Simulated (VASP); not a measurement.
# Bands of ScF₃ along high-symmetry lines

ScF₃ in the cubic space group Pm3̄m, a = 4.012 Å. The bands below were calculated in VASP with the LDA functional (6 × 6 × 6 k-points). Zero is the top of the valence band.

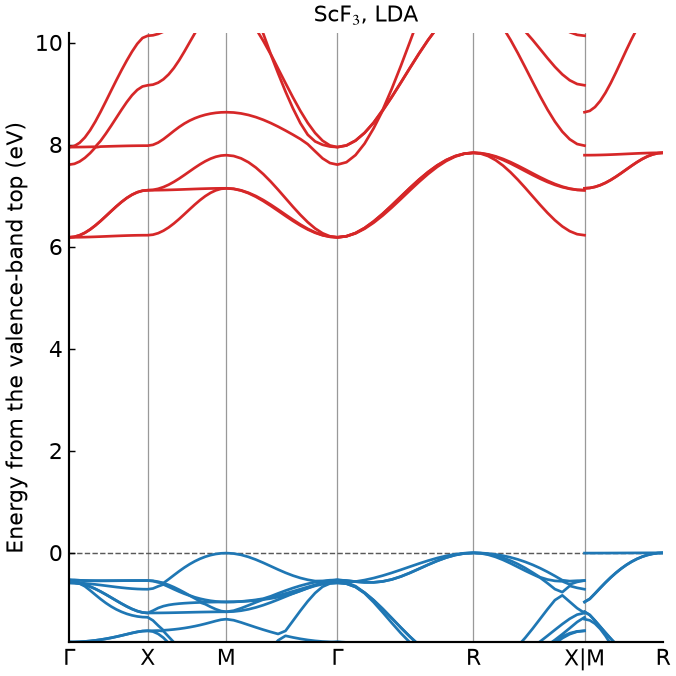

Along this path the valence-band top lies at R and the conduction-band bottom at Γ. That makes an indirect gap of 6.18 eV. Vertical transitions start at 6.72 eV, at Γ. Another maximum, at M, lies only 5 meV lower. Gaps from LDA tend to fall short of measured ones, often by a third or more.

| point | highest filled (eV) | lowest empty (eV) | difference (eV) |
| --- | --- | --- | --- |
| Γ | −0.53 | 6.18 | 6.72 |
| X | −0.54 | 6.23 | 6.77 |
| M | −0.01 | 7.15 | 7.15 |
| R | 0.00 | 7.84 | 7.84 |

Run time: 13 s on 4 MPI ranks of Intel Xeon 6975P-C (Granite Rapids), shared host (VASP, SCF and bands, LDA, ScF3, 4 atoms, k-mesh 6×6×6, cutoff 520 eV).
